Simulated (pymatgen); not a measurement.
# K₃TiF₆: X-ray and neutron lines compared

K₃TiF₆ (space group Fm3̄m, No. 225), a = 9.004 Å (computed by DFT). Both patterns were computed from this one structure by kinematic theory, for X-rays of 0.6887 Å and neutrons of 1.622 Å (nuclear scattering alone). The axis d doesn’t depend on the wavelength, so lines of the same planes stand at the same place.

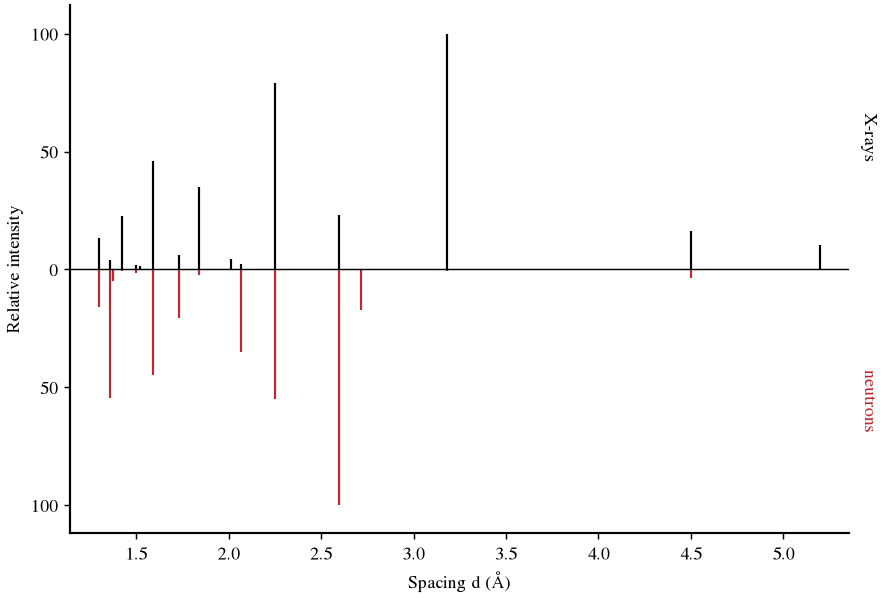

In the range that both cover, (220) (d = 3.183 Å) is the strongest line with X-rays and (222) (d = 2.599 Å) with neutrons. (222) goes from 23 % with X-rays to 100 % with neutrons. (220) goes from 100 % with X-rays to 1 % with neutrons. X-rays scatter from electrons, so Ti with 22 of them outweighs F with 9, and the atoms' scattering falls off towards small d. Neutrons scatter from nuclei, without such a fall-off, and with scattering lengths that have nothing to do with the number of electrons: −3.4 fm for Ti, 3.7 fm for K and 5.7 fm for F. The negative sign of Ti means a phase opposite to that of the other nuclei. The X-ray pattern was computed with the atoms at rest, the neutron pattern with B factors of 1.3 to 1.4 Å². Both patterns are scaled to their strongest line in the range shown; lines under about 0.5 % are missing. Whether K₃TiF₆ takes this structure at room conditions isn't tested here.

Run times and hardware (pymatgen, K3TiF6), all on 1 thread of AMD EPYC 7R43 (Zen 3), shared host:

| run | wall time |
| --- | --- |
| X-ray powder pattern | 3.2 s |
| neutron powder pattern | 2.1 s |
